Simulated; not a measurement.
# LuPt₃ in the zone of its parent lattice

LuPt₃, cubic, space group Pm3̄m (No. 221); a = 4.027 Å. Its primitive cell is four times as large as that of a simpler lattice with one atom a cell, if the elements that take turns on its sites are counted as one. Each dot is a state; its area is the share of a small-cell state that it holds at that k. Taken from an LDA calculation by the program (a plane-wave cutoff of 420 eV and 8 × 8 × 8 k-points). Zero is the Fermi level. Labels are those of the small cell's zone, taken as ideal.

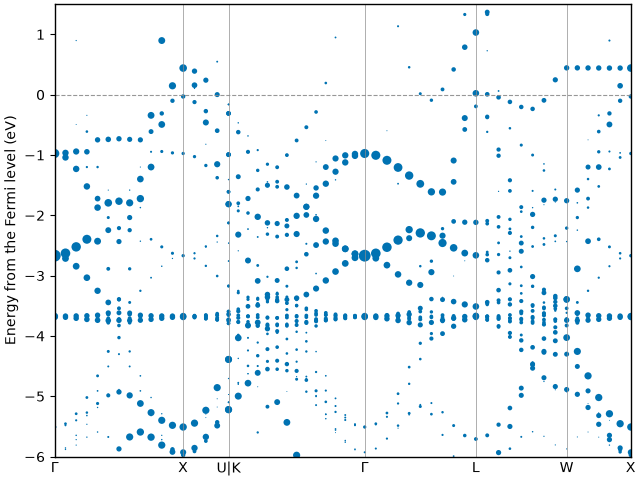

Between −5.0 eV and the Fermi level, 17 % of the weight lies in levels that hold at least 0.8 of a state (levels at one energy counted together), and 54 % in levels under half. So most of the filled weight in this range is shared among several levels. Deeper bands aren't counted, and may be mixed less or more.

At this cell the functional itself gives a pressure of −5 GPa. Spin–orbit coupling is left out; it splits the Lu 4f level in two, over 1 eV apart. LDA also puts this level too high.

Cost of the run (SCF, states at listed k-points, bands and DOS, LDA, LuPt3, 4 atoms, k-mesh 8×8×8, cutoff 420 eV, dense mesh 12×12×12): 5.8 s of wall time on 4 threads of Intel Xeon Platinum 8488C (Sapphire Rapids), shared host.
